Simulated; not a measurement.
# Which transitions make the dielectric constant of RuS₂?

RuS₂, cubic, space group Pa3̄ (No. 205), with a = 5.611 Å. The program computed the response with r²SCAN, for independent particles, on a mesh of 4 × 4 × 4 k-points, with Gaussian lines of 0.25 eV full width.

By the Kramers–Kronig relation, ε₂ at all energies fixes ε₁ at zero, which with the ions held still is ε∞.

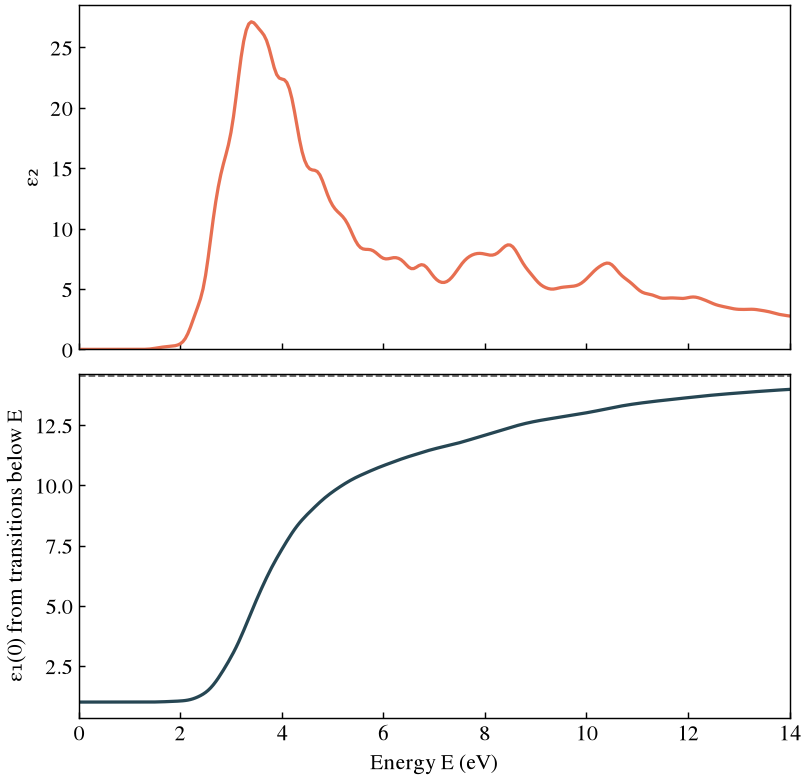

The lower curve adds up the transitions by ε₁(0) = 1 + (2/π) ∫ ε₂(E)/E dE, from zero to the energy on the axis. The dashed line marks where the run's own curve of ε₁ starts, 14.56. Half of what exceeds 1 is reached at 4.1 eV; transitions above 8 eV add 2.47. The integral ends at 13.98, so a small part comes from transitions beyond the plot. Weighted with E instead of 1/E, the same integral counts electrons: up to 14 eV it comes to 13.3 electrons for each RuS₂.

Local fields, left out here, as a rule lower ε∞. Since r²SCAN tends to underestimate gaps, a measured ε∞ is probably lower.

Measured cost: 1.7 min on 4 threads of Arm Neoverse V1, shared host (SCF and optical response, r2SCAN, RuS2, 12 atoms, k-mesh 4×4×4, cutoff 500 eV, dense mesh 4×4×4).
